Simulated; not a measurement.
# MgO (Periclase): what the settings do to the optical spectrum

Aim: to see which settings the spectrum of MgO (Periclase) depends on, and what each costs. The cell comes from an older database entry, whose edges can differ from later determinations, mostly by under a per cent.

Main program and level: unnamed code; DFT, PBE, plane-wave PAW, default files, scalar-relativistic, independent-particle optical response without local fields.

The database entry behind the starting cell differs from later determinations by our own check (about 0.1 % long), so it need not match the best structure at ambient conditions.

In doubt: masses and optical values from hybrid runs of this build are listed as unsure, which bears on optical spectra.

**1. The starting structure**

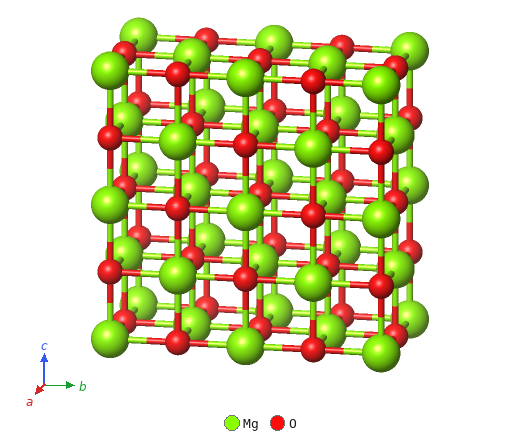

Start, viewed slightly off an axis; magnesium green, oxygen red. 1×2×2 cells are drawn. This picture shows the conventional cell, with its axes. Some periodic images of atoms are drawn too.

**2. Spectrum**

With the density converged, the vertical transitions are summed over the zone.

input.yaml

```yaml
crystal:
  lattice:
    - [0.0, 2.1085, 2.1085]
    - [2.1085, 0.0, 2.1085]
    - [2.1085, 2.1085, 0.0]
  atoms:
    - { symbol: Mg, position: [0.0, 0.0, 0.0] }
    - { symbol: O, position: [0.5, 0.5, 0.5] }
kpoints:
  mp_grid: { grid: [9, 9, 9] }
scf:
  occupations: { method: fixed }
hamiltonian:
  xc: pbe
  pseudopotentials: { kind: paw }
output:
  optics:
    e_range: [0, 20]
    de: 0.05
    sigma: 0.15
    nscf_kmesh: { grid: [10, 10, 10] }
    bands: { spectra_wanted_up_to: 20 }
```

On the command line:

```console
$ dft run input.yaml --threads 4 --pin off --max-ram 8192MiB --backend cpu --events-out ev --progress --plain --runs-dir out
```

Numbers of over 12 decimals in the logs are rounded to 6 here.

The log of the run:

```text
[...]
Crystal: 2 atoms, lattice volume = 18.748 Å³
Basis set: ecut = 420 eV, 339 PW (Γ)
Bands: 12, of which v1, the nominal top of the filled ones, is band 8 counted from 1 (7 counted from 0)
[...]
Space group: Fm-3m (ITA 225), of the structure as read, at distance tolerance 2.7e-5 Å
k-points: 35 of 729
[...]
preconditioner: auto → none  [insulator: Δε(μ)=4.708 eV  Ē_g=18.502 eV  n_scr=8 (ndim 8)  ℏωp=24.3 eV  f_vac=0.000  ε∞_Penn≈2.7]
[...]
SCF 1 converged in 7 iterations: F = -2494.132838 eV  dr2 = 1.79e-12
[...]
SCF converged after 7 iterations
Free energy (F): -2494.132838 eV
[...]
Fermi energy:    8.091387 eV
[...]
(head of the table of spectra)
# eps_inf(xx yy zz) = 3.262675 3.262675 3.262675
# eps_inf_bands = all
# eps_inf_summed_bands(xx yy zz) = 3.198837 3.198837 3.198837
# eps_inf_completed(xx yy zz) = 3.262675 3.262675 3.262675
# k_sum = mesh_cells
# eps2_relative_error = 0.0006
# eps_inf_relative_error = 0.0040
# f_sum_n_eff(xx yy zz) = 7.372905 7.372905 7.372905 of n_electrons = 16.000000
# f_sum_n_eff_momentum_only(xx yy zz) = 5.910268 5.910268 5.910268
# n_bands = 20
# n_bands_set_by = photon_energy
# valid_up_to_ev = 32.726472
# evaluated_top_ev = 113.200000
# all_electron_strengths = true
# band_completion = completed
# lanczos_steps = 6
# wanted_up_to_ev = 20.000000
# change_inside_cells = 0.0008 (estimated)
```

Elapsed: 2.6 s, on 4 threads of Intel Xeon Platinum 8488C (Sapphire Rapids), shared host; peak memory 0.54 GiB.

This step gave:

* electronic dielectric constant ε∞, mean over x, y and z (by symmetry where fewer were run): 3.263
* absorption onset, first axis (α over 10⁴ cm⁻¹, or the direct gap if that lies higher): 4.709 eV
* main peak of Im epsilon, first axis: 11.04 eV
* least direct gap on the mesh: 4.709 eV
* bands summed: 20
* spectra valid up to: 32.73 eV
* program's estimate of the k-sum error in Im epsilon: 0.06 %
* electrons in the f-sum: 7.373

The Im ε, any direction has structure finer than the step of the table below, so its rows give means over 1 eV, whole bins alone (the curve runs from 0 to 20 eV). Peaks (eV: height): 8.7: 3.66, 11.1: 5.91, 15.2: 4.02.

Table of Im ε, any direction by photon energy; means over each step:

| photon energy (eV) | Im ε, any direction |
| --- | --- |
| 4 | 1.8e-4 |
| 5 | 0.439 |
| 6 | 0.951 |
| 7 | 1.25 |
| 8 | 1.94 |
| 9 | 3.37 |
| 10 | 2.86 |
| 11 | 5.06 |
| 12 | 3.36 |
| 13 | 2.58 |
| 14 | 2.41 |
| 15 | 3.38 |
| 16 | 2.72 |
| 17 | 2.37 |
| 18 | 2.29 |
| 19 | 0.943 |

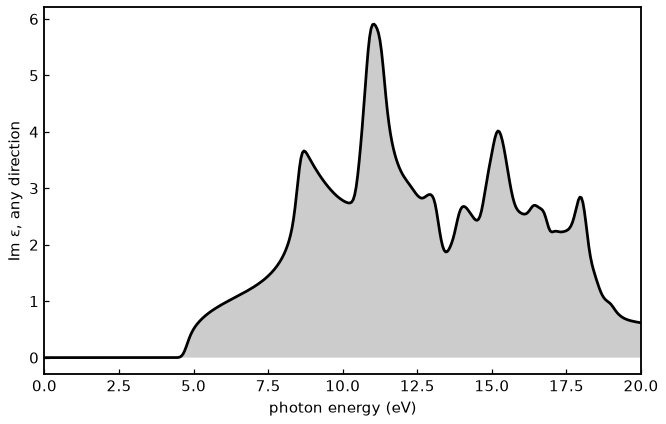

Im ε, any direction, plotted against photon energy.

**3. Base functional on a coarse mesh, 9×9×9**

A hybrid is affordable only on a coarse mesh and without interpolation, so the base functional is run as a yardstick in that way too.

input.yaml, the sections that differ from step 2:

```yaml
kpoints:
  mp_grid: { grid: [7, 7, 7] }
scf:
  occupations: { method: fixed }
  n_extra_bands: 12
output:
  optics:
    e_range: [0, 12]
    de: 0.05
    sigma: 0.2
    nscf_kmesh: { grid: [9, 9, 9] }
    kdotp_interpolation: "off"
    bands: scf
# crystal, hamiltonian: as in step 2
```

The log of the run:

```text
[...]
Crystal: 2 atoms, lattice volume = 18.748 Å³
Basis set: ecut = 420 eV, 339 PW (Γ)
Bands: 20, of which v1, the nominal top of the filled ones, is band 8 counted from 1 (7 counted from 0)
[...]
k-points: 20 of 343
[...]
SCF 1 converged in 7 iterations: F = -2494.132544 eV  dr2 = 6.56e-12
[...]
SCF converged after 7 iterations
Free energy (F): -2494.132544 eV
[...]
Fermi energy:    8.091485 eV
[...]
(head of the table of spectra)
# eps_inf(xx yy zz) = 3.200354 3.200354 3.200354
# eps_inf_bands = summed_by_request
# eps_inf_summed_bands(xx yy zz) = 3.200354 3.200354 3.200354
# k_sum = mesh_points (output.optics.kdotp_interpolation: off)
# eps_inf_relative_error = 0.0110
# f_sum_n_eff(xx yy zz) = 7.378859 7.378859 7.378859 of n_electrons = 16.000000
# f_sum_n_eff_momentum_only(xx yy zz) = 5.914622 5.914622 5.914622
# n_bands = 20
# valid_up_to_ev = 32.806068
# evaluated_top_ev = 112.500000
# all_electron_strengths = true
```

Run time: 1 s. Hardware: 4 threads; peak memory 0.28 GiB; 2.4 s of CPU time.

Numbers from this step:

```
electronic dielectric constant ε∞, mean over x, y and z (by symmetry where fewer were run) : 3.200
spectra valid up to                                                                        : 32.81 eV
electrons in the f-sum                                                                     : 7.379
```

The sum runs over mesh points 0.29 Å⁻¹ apart with no interpolation, so peaks are partly noise of the mesh and static values carry its error.

The runs together. Table of Im ε by photon energy; read off at these points:

| photon energy (eV) | base run | base functional on a coarse mesh, 9×9×9 |
| --- | --- | --- |
| 4.0 | 0 | 0 |
| 6.0 | 0.956 | 0.756 |
| 8.0 | 1.80 | 2.03 |
| 8.7 | 3.66 | 2.86 |
| 10.0 | 2.78 | 0.976 |
| 10.4 | 2.88 | 5.19 |
| 11.0 | 5.90 | 4.70 |
| 11.6 | 3.97 | 6.04 |
| 12.0 | 3.25 | 3.52 |
| 14.0 | 2.67 | - |
| 15.2 | 4.02 | - |
| 16.0 | 2.55 | - |
| 18.0 | 2.83 | - |
| 20.0 | 0.617 | - |

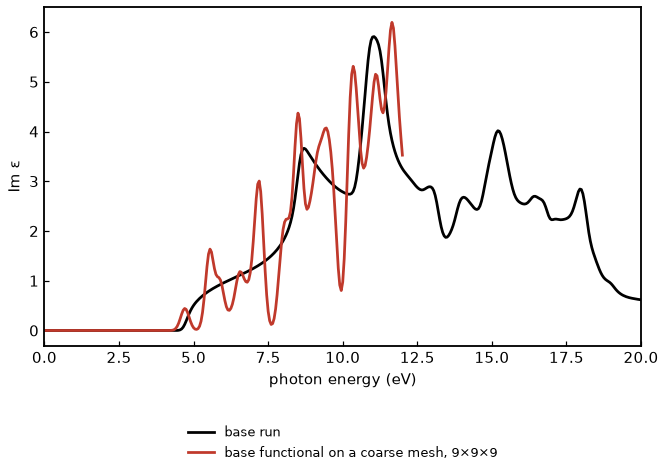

Im ε against photon energy.

ε∞ goes from 3.26 to 3.20 and the least direct gap stays at 4.71 eV, in 40 % of the base run's time. The lines are 0.2 eV wide here and 0.15 eV there, which moves peaks by itself. This run lacks the estimate for the higher bands; the summed bands alone gave 3.20 in the other.

**4. Hybrid HSE06**

With a share of exact exchange the empty bands move up; the electron-hole attraction is still left out at this level.

This step: DFT, HSE06, plane-wave PAW, default files, scalar-relativistic, independent-particle optical response without local fields.

Edit input.yaml of step 3 so:

```diff
@@ -14,3 +14,3 @@
 hamiltonian:
-  xc: pbe
+  xc: hse06
   pseudopotentials: { kind: paw }
@@ -22,3 +22,2 @@
     nscf_kmesh: { grid: [9, 9, 9] }
-    kdotp_interpolation: "off"
     bands: scf
```

The log of the run:

```text
[...]
Crystal: 2 atoms, lattice volume = 18.748 Å³
Basis set: ecut = 420 eV, 339 PW (Γ)
Bands: 20, of which v1, the nominal top of the filled ones, is band 8 counted from 1 (7 counted from 0)
[...]
k-points: 20 of 343
[...]
SCF 4 converged in 2 iterations: F = -2494.347702 eV  dr2 = 3.56e-12
[...]
Free energy (F): -2494.347702 eV
[...]
Fermi energy:    6.839871 eV
[...]
(head of the table of spectra)
# eps_inf(xx yy zz) = 2.751271 2.751271 2.751271
# eps_inf_bands = summed_by_request
# eps_inf_summed_bands(xx yy zz) = 2.751271 2.751271 2.751271
# k_sum = mesh_points (a hybrid's exchange is known at the k-points alone)
# f_sum_n_eff(xx yy zz) = 8.089328 8.089328 8.089328 of n_electrons = 16.000000
# f_sum_n_eff_momentum_only(xx yy zz) = 5.258833 5.258833 5.258833
# n_bands = 20
# valid_up_to_ev = 24.807066
# evaluated_top_ev = 119.350000
# all_electron_strengths = true
```

The job ended after 2.8 min (4 threads; peak memory 0.81 GiB).

Read-outs, printed or worked out from the files:

- electronic dielectric constant ε∞, mean over x, y and z (by symmetry where fewer were run): 2.751
- least direct gap on the mesh: 6.445 eV
- spectra valid up to: 24.81 eV
- electrons in the f-sum: 8.089

The sum runs over mesh points 0.29 Å⁻¹ apart with no interpolation, so peaks are partly noise of the mesh and static values carry its error.

The Im ε has structure finer than the step of the table below, so its rows give means over 0.5 eV, whole bins alone (the curve runs from 0 to 12 eV). Peaks (eV: height): yardstick 5.55: 1.64, 7.20: 3.00, 8.50: 4.37, 9.45: 4.07, 10.35: 5.31, 11.10: 5.15, 11.65: 6.19; hybrid HSE06 7.30: 1.27, 9.05: 2.56, 10.40: 3.91, 11.45: 3.25.

The runs together. Table of Im ε by photon energy; means over each step:

| photon energy (eV) | yardstick | hybrid HSE06 |
| --- | --- | --- |
| 4.0 | 2.1e-4 | 0 |
| 4.5 | 0.192 | 0 |
| 5.0 | 0.145 | 0 |
| 5.5 | 1.13 | 0 |
| 6.0 | 0.750 | 0.0192 |
| 6.5 | 0.933 | 0.200 |
| 7.0 | 1.91 | 0.338 |
| 7.5 | 0.871 | 0.957 |
| 8.0 | 1.74 | 0.491 |
| 8.5 | 3.48 | 0.862 |
| 9.0 | 3.03 | 1.89 |
| 9.5 | 3.65 | 0.396 |
| 10.0 | 1.98 | 1.88 |
| 10.5 | 4.32 | 3.09 |
| 11.0 | 4.44 | 2.92 |
| 11.5 | 5.25 | 2.91 |

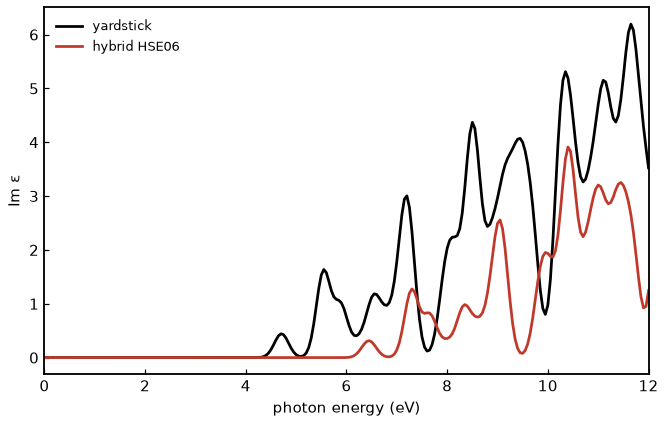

Im ε, plotted against photon energy.

Against “base functional on a coarse mesh, 9×9×9”: ε∞ goes from 3.20 to 2.75 and the least direct gap goes from 4.71 to 6.45 eV, at 160 times that run's time.

**5. Functional LDA**

Another local or semilocal functional on the same cell shows how much of the result is the choice of functional.

This step: DFT, LDA, plane-wave PAW, default files, scalar-relativistic, independent-particle optical response without local fields.

input.yaml

```yaml
crystal:
  lattice:
    - [0.0, 2.1085, 2.1085]
    - [2.1085, 0.0, 2.1085]
    - [2.1085, 2.1085, 0.0]
  atoms:
    - { symbol: Mg, position: [0.0, 0.0, 0.0] }
    - { symbol: O, position: [0.5, 0.5, 0.5] }
kpoints:
  mp_grid: { grid: [9, 9, 9] }
scf:
  occupations: { method: fixed }
hamiltonian:
  xc: lda
  pseudopotentials: { kind: paw }
output:
  optics:
    e_range: [0, 20]
    de: 0.05
    sigma: 0.15
    nscf_kmesh: { grid: [10, 10, 10] }
    bands: { spectra_wanted_up_to: 20 }
```

The log of the run:

```text
[...]
Crystal: 2 atoms, lattice volume = 18.748 Å³
Basis set: ecut = 420 eV, 339 PW (Γ)
Bands: 12, of which v1, the nominal top of the filled ones, is band 8 counted from 1 (7 counted from 0)
[...]
k-points: 35 of 729
[...]
SCF 1 converged in 8 iterations: F = -2460.049505 eV  dr2 = 9.43e-14
[...]
SCF converged after 8 iterations
Free energy (F): -2460.049505 eV
[...]
Fermi energy:    7.717341 eV
[...]
(head of the table of spectra)
# eps_inf(xx yy zz) = 3.338806 3.338806 3.338806
# eps_inf_bands = all
# eps_inf_summed_bands(xx yy zz) = 3.274840 3.274840 3.274840
# eps_inf_completed(xx yy zz) = 3.338806 3.338806 3.338806
# k_sum = mesh_cells
# eps2_relative_error = 0.0006
# eps_inf_relative_error = 0.0040
# f_sum_n_eff(xx yy zz) = 7.401704 7.401704 7.401704 of n_electrons = 16.000000
# f_sum_n_eff_momentum_only(xx yy zz) = 5.945010 5.945010 5.945010
# n_bands = 20
# n_bands_set_by = photon_energy
# valid_up_to_ev = 32.238225
# evaluated_top_ev = 112.050000
# all_electron_strengths = true
# band_completion = completed
# lanczos_steps = 6
# wanted_up_to_ev = 20.000000
# change_inside_cells = 0.0008 (estimated)
```

Run time: 2.4 s. Hardware: 4 threads; peak memory 0.55 GiB.

Numbers from this step:

* electronic dielectric constant ε∞, mean over x, y and z (by symmetry where fewer were run): 3.339
* absorption onset, first axis (α over 10⁴ cm⁻¹, or the direct gap if that lies higher): 4.623 eV
* main peak of Im epsilon, first axis: 10.86 eV
* least direct gap on the mesh: 4.623 eV
* spectra valid up to: 32.24 eV
* electrons in the f-sum: 7.402

The Im ε has structure finer than the step of the table below, so its rows give means over 2 eV, whole bins alone (the curve runs from 0 to 20 eV). Peaks (eV: height): base run 8.7: 3.66, 11.1: 5.91, 15.2: 4.02; functional LDA 8.6: 3.78, 10.8: 6.19, 14.9: 4.28.

The runs together. The Im ε by photon energy; means over each step:

| photon energy (eV) | base run | functional LDA |
| --- | --- | --- |
| 2 | 0 | 0 |
| 4 | 0.0535 | 0.0787 |
| 6 | 0.934 | 0.991 |
| 8 | 2.19 | 2.41 |
| 10 | 3.41 | 3.82 |
| 12 | 3.75 | 3.52 |
| 14 | 2.51 | 2.79 |
| 16 | 2.94 | 2.84 |
| 18 | 1.98 | 1.80 |

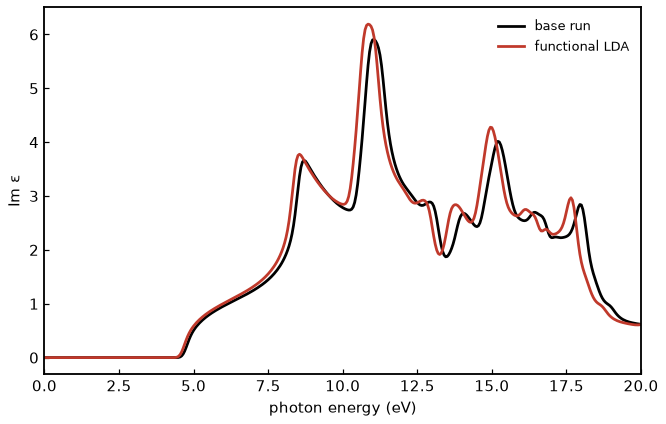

Im ε, plotted against photon energy.

ε∞ goes from 3.26 to 3.34, the least direct gap goes from 4.71 to 4.62 eV, the onset goes from 4.71 to 4.62 eV and the main peak goes from 11.0 to 10.9 eV, at about the same cost.

**6. Functional r2SCAN**

r2SCAN is a meta-GGA; through the kinetic-energy density it tends to open gaps somewhat over a GGA.

This step: DFT, r2SCAN, plane-wave PAW, default files, scalar-relativistic, independent-particle optical response without local fields.

Edit input.yaml of step 5 so:

```diff
@@ -13,3 +13,3 @@
 hamiltonian:
-  xc: lda
+  xc: r2scan
   pseudopotentials: { kind: paw }
```

The log of the run:

```text
[...]
Crystal: 2 atoms, lattice volume = 18.748 Å³
Basis set: ecut = 500 eV, 531 PW (Γ), exchange–correlation on 96×96×96 points (64 copies of the dense FFT grid, shifted against one another)
Bands: 12, of which v1, the nominal top of the filled ones, is band 8 counted from 1 (7 counted from 0)
[...]
k-points: 35 of 729
[...]
SCF 1 converged in 8 iterations: F = -2498.334247 eV  dr2 = 8.76e-13
[...]
SCF converged after 8 iterations
Free energy (F): -2498.334247 eV
[...]
Fermi energy:    7.675273 eV
[...]
(head of the table of spectra)
# eps_inf(xx yy zz) = 2.970518 2.970518 2.970518
# eps_inf_bands = all
# eps_inf_summed_bands(xx yy zz) = 2.908028 2.908028 2.908028
# eps_inf_completed(xx yy zz) = 2.970518 2.970518 2.970518
# k_sum = mesh_cells
# eps2_relative_error = 0.0005
# eps_inf_relative_error = 0.0041
# f_sum_n_eff(xx yy zz) = 7.687751 7.687751 7.687751 of n_electrons = 16.000000
# f_sum_n_eff_momentum_only(xx yy zz) = 5.656346 5.656346 5.656346
# n_bands = 20
# n_bands_set_by = photon_energy
# valid_up_to_ev = 34.429822
# evaluated_top_ev = 117.650000
# all_electron_strengths = true
# band_completion = completed
# lanczos_steps = 6
# wanted_up_to_ev = 20.000000
# change_inside_cells = 0.0004 (estimated)
```

The job ended after 3.3 s (4 threads; peak memory 0.6 GiB).

This step gave:

```
electronic dielectric constant ε∞, mean over x, y and z (by symmetry where fewer were run) : 2.971
absorption onset, first axis (α over 10⁴ cm⁻¹, or the direct gap if that lies higher)      : 5.593 eV
main peak of Im epsilon, first axis                                                        : 11.99 eV
least direct gap on the mesh                                                               : 5.593 eV
spectra valid up to                                                                        : 34.43 eV
program's estimate of the k-sum error in Im epsilon                                        : 0.05 %
electrons in the f-sum                                                                     : 7.688
```

(Continued in part 2 of 2.)

[Logs are printed without paths, hosts, clocks, repeated set-up lines and the standing remarks that a program may print on its own settings, such as how far it seeks lower states.]

[Hosts, paths, dates, database ids (printed as entryN), source tags and the programs' standing remarks are cut or masked in the printed files.]
